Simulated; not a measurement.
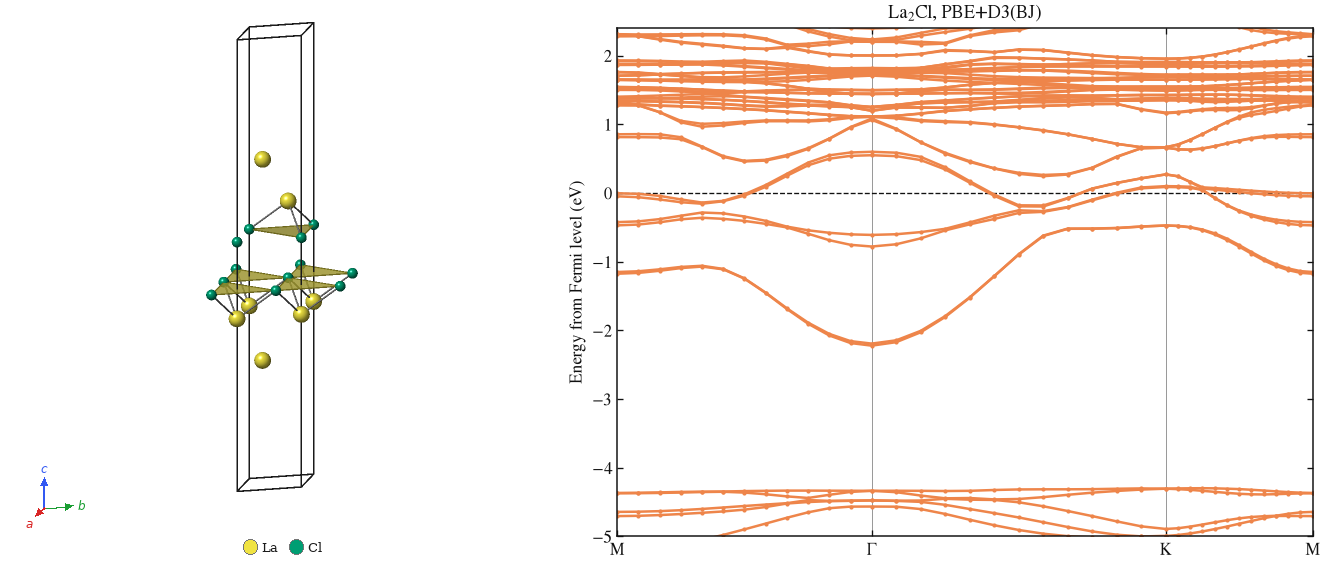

Band structure, beside the structure. Energies are counted from the Fermi level.

This input was run:

```
crystal:
  lattice:
    - [4.0136654018, 0.0, 0.0]
    - [-2.0068327009, 3.4759362002, 0.0]
    - [0.0, 0.0, 27.024907937]
  atoms:
    - { symbol: La, position: [0.6666666667, 0.3333333333, 0.2773639224] }
    - { symbol: La, position: [0.0, 0.0, 0.3823120741] }
    - { symbol: Cl, position: [0.3333333333, 0.6666666667, 0.4477742181] }
    - { symbol: Cl, position: [0.0, 0.0, 0.5522256405] }
    - { symbol: La, position: [0.3333333333, 0.6666666667, 0.6176878895] }
    - { symbol: La, position: [0.6666666667, 0.3333333333, 0.7226362555] }
basis:
  ecutwfc: 420
kpoints:
  mp_grid: { grid: [9, 9, 1] }
  band_path:
    path:
      - [0.5, 0, 0]
      - [0, 0, 0]
      - [0.3333333333333, 0.3333333333333, 0]
      - [0.5, 0, 0]
    npoints: 12
hamiltonian:
  xc: pbe
  dispersion: d3bj
scf:
  occupations: { method: gaussian, width: 0.1 }
  n_extra_bands: 38
output:
  forces: true
  eigenvalues: true
  hubbard: { sites: [{ species: La, l: f }] }
  populations: true
  fatbands: true
  write_density: true
  write_potential: true
  elf: true
  volumetric_format: npy
efield:
  axis: 3
  dipole_correction: true
  ramp_width: 0.04
```

Launched with:
```bash
dft run input.yaml --threads 2 --pin off --max-ram 5632MiB --backend cpu --events-out ev --progress --plain --runs-dir out
```

> Does this material conduct, going by its bands?

A metal: bands cross the Fermi level along this path.

> Are there flat bands near the Fermi level?

10 bands within 1.5 eV of the Fermi level are narrower than 0.3 eV along the path; they lie between 1.1 and 1.5 eV and signal localised states.

> On which lines of the path do bands cross the Fermi level?

Bands cross the Fermi level on every line of the path.

The PBE+D3(BJ) single point behind this (6 atoms in its input) needed 36 s (wall time) on 2 threads of Intel Xeon Platinum 8488C (Sapphire Rapids), with a peak memory of 1 GiB. The host was shared, and the program was a development build.
